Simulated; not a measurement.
# MgSc (Pm-3m): heat capacity C_V against temperature, fitted and tested on a withheld row

System: MgSc (Pm-3m), 1 Mg and 1 Sc in the cell. Cell as run: a = 3.563, b = 3.563, c = 3.563 Å, angles 90.0, 90.0, 90.0°, 2 atoms. From the study “MgSc (Pm-3m): from the cell to its phonons”.

Method: DFT PBEsol, scalar-relativistic, plane waves, PAW. Settings shared by all rows: cutoff 420 eV, 12×12×12 k-mesh, 4×4×4 q-mesh, Methfessel-Paxton occupations, smearing width 0.15 eV. The phonon runs are without spin polarisation, although the cell has an odd electron count. These are harmonic frequencies at zero temperature: anharmonic shifts, linewidths and thermal expansion are left out.

Harmonic thermodynamic functions per atom, from the density of states. Interpolated from a 4×4×4 q mesh.

The table, with one value held back:

```
temperature (K)  heat capacity C_V (J/mol-atom/K)
              0                              0.00
             50                              6.01
            100                             14.86
            200                             21.52
            300                             23.32
            400                             24.00
            500                                 ?
            600                             24.52
            700                             24.63
            800                             24.70
            900                             24.75
           1000                             24.79
```

Choose a law, fit it, and give the withheld heat capacity C_V (temperature = 500 K).

**Law.** At high temperature the harmonic heat capacity approaches 3R as C_V = 3R (1 − Θ²/20T² + b/T⁴), a parabola in 1/T², with Θ the second-moment Debye temperature. Only rows above 0.85 × 3R are used. In symbols, C_V = c0 + c1 w + c2 w², w = 10⁴/T², with heat capacity C_V in J/mol-atom/K.

**Fit.** Least squares on 8 rows gives c0 = 24.9399, c1 = -15.3629 and c2 = 6.7393.

```
temperature (K)         w  computed     fit  computed − fit
            200      0.25     21.52  21.520           0.000
            300   0.11111     23.32  23.316           0.004
            400    0.0625     24.00  24.006          -0.006
            600  0.027778     24.52  24.518           0.002
            700  0.020408     24.63  24.629           0.001
            800  0.015625     24.70  24.702          -0.002
            900  0.012346     24.75  24.751          -0.001
           1000      0.01     24.79  24.787           0.003
```

The intercept, 24.94, stands against 3R = 24.94 J/(mol K). From the linear term, Θ = √(−20 × 10⁴ c1 / c0) = 351 K.

**Prediction.** At temperature = 500 K, w = 0.04, so the law predicts 24.336 J/mol-atom/K. The computed value is 24.34 J/mol-atom/K, within one unit of its last digit of the prediction. The row lies between fitted rows, so this is an interpolation. The miss is of the size of the rounding of the printed values.

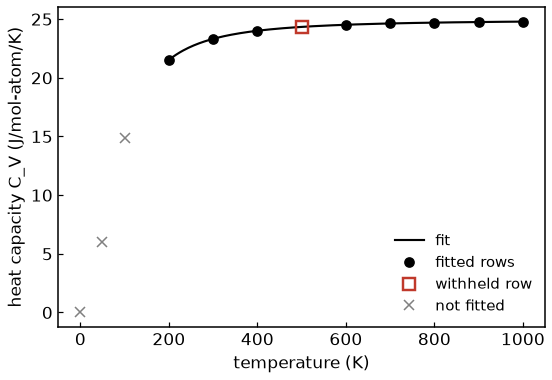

The rows, the fitted law and the withheld row.

Cost of the run (DFPT phonons, PBEsol, MgSc, 2 atoms, k-mesh 12×12×12, cutoff 420 eV, q-mesh 4×4×4): 6.7 min of wall time on 4 threads of Arm Neoverse N1, shared host.

[Logs are printed without paths, hosts, clocks, repeated set-up lines and the standing remarks that a program may print on its own settings, such as how far it seeks lower states.]

[Hosts, paths, dates, database ids (printed as entryN), source tags and the programs' standing remarks are cut or masked in the printed files.]
